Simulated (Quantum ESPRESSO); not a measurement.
# Does TiAu want to be a ferromagnet?

TiAu in the orthorhombic space group Pmma; a = 4.615 Å, b = 2.955 Å and c = 4.948 Å. The total spin moment was held at a series of values (the cell holds 4 atoms), calculated in Quantum ESPRESSO with the PBE functional (a plane-wave cutoff of 544 eV and 6 × 10 × 6 k-points). The second plot shows the slope dE/dM, which is the magnetic field needed to hold each moment (1 meV/μB is 17.3 T). Energies count from the state without a moment.

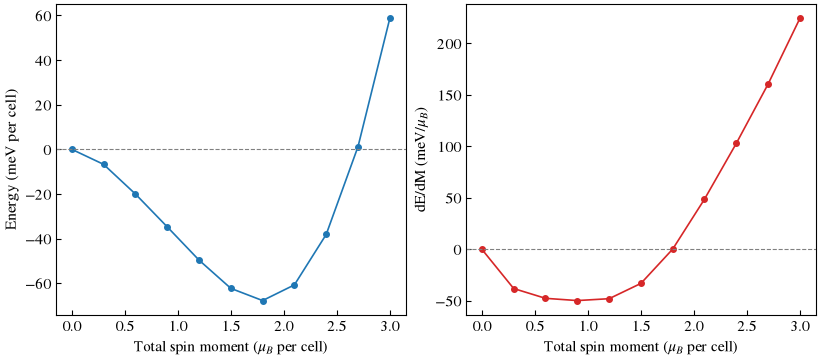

The energy falls as soon as a moment forms, so the state without spin is unstable, as by Stoner's criterion. A run with a free moment settles at 1.80 μB per cell, where the slope vanishes. The lowest point of the curve is 67.8 meV below the state without spin. Holding 3.00 μB would take about 3900 T. Only uniform moments are compared here, while the real crystal is an antiferromagnet below about 36 K (arXiv:1409.0811). The cell is a computed one from the Materials Project, not a measured one.

Measured cost of this study's runs, whether or not they are used above (Quantum ESPRESSO's pw.x, SCF, PBE, spin-polarised, TiAu, 4 atoms, k-mesh 6×10×6, cutoff 544.2 eV): 12 runs, 2 to 2.9 min each, on 4 MPI ranks of Arm Neoverse N1, shared host.

[This study's Quantum ESPRESSO runs used version 7.5.]
